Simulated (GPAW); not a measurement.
## BaS (Fm-3m): refractive index against wavelength

The refractive index of BaS (Fm-3m) below the direct gap (2.37 eV on the mesh) is read from one computed spectrum, n = √(Re ε).

It takes space group Fm-3m (No. 225, cubic). Conventional cell: a = 6.388 Å, b = 6.388 Å, c = 6.388 Å, α = 90.00°, β = 90.00°, γ = 90.00°. Ba on site a has 6 S at 3.19 Å as nearest neighbours. S on site b is surrounded by 6 Ba at 3.19 Å.

Method: GPAW 26.7.0, revPBE, RPA, k-mesh 16×16×16, local fields up to 50 eV, Lorentzian half width 0.1 eV.

Launch of the response step: `OMP_NUM_THREADS=1 python df.py`. The run took 3.1 min, its band step included, on 1 thread of Arm Neoverse V2, on a shared host.

| wavelength (nm) | photon energy E (eV) | n |
| --- | --- | --- |
| 3000 | 0.413 | 2.0930 |
| 2000 | 0.620 | 2.0990 |
| 1550 | 0.800 | 2.1063 |
| 1310 | 0.946 | 2.1140 |
| 1064 | 1.165 | 2.1284 |
| 850 | 1.459 | ? |

In the single-oscillator model n² − 1 = E₀E_d/(E₀² − E²), so 1/(n² − 1) = E₀/E_d − E²/(E₀E_d) is linear in E².

Working, on the rows shown:

| x = E² (eV²) | y = 1/(n² − 1) |
| --- | --- |
| 0.170801 | 0.295801 |
| 0.384302 | 0.293617 |
| 0.639837 | 0.290994 |
| 0.895757 | 0.288268 |
| 1.35784 | 0.283279 |

Means: x̄ = 0.68971, ȳ = 0.29039. Σ(x − x̄)(y − ȳ) = -0.009012, Σ(x − x̄)² = 0.8539. Slope = -0.009012 / 0.8539 = -0.01055; intercept = ȳ − slope · x̄ = 0.29767. Turned back into n, the line misses the rows shown by at most 0.00021.

Problem. Predict the last column of the withheld row from the fit.

Solution. At x = 2.1276 the line gives y = 0.27522, that is 2.1526. The run gave 2.1548, so the extrapolation is off by 0.0022, 4 % of the range in the table.

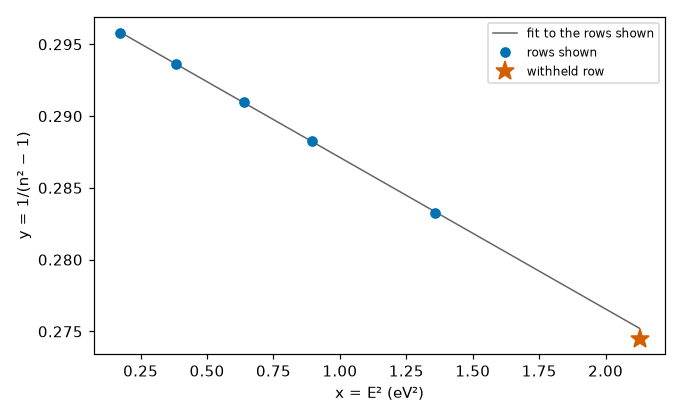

Refitted with all rows, the slope is -0.01089 and the intercept 0.29786. These give E₀ = √(intercept/−slope) = 5.23 eV and E_d = E₀/intercept = 17.6 eV; E₀ is 2.2 times the direct gap. The electronic limit at long wavelengths, without lattice vibrations, is n = √(1 + 1/intercept) = 2.087. Excitons are left out; revPBE gaps are as a rule too small. The values come from a sum over the points of one k-mesh and carry its error, which grows as the direct gap shrinks. Spin-orbit coupling is left out.
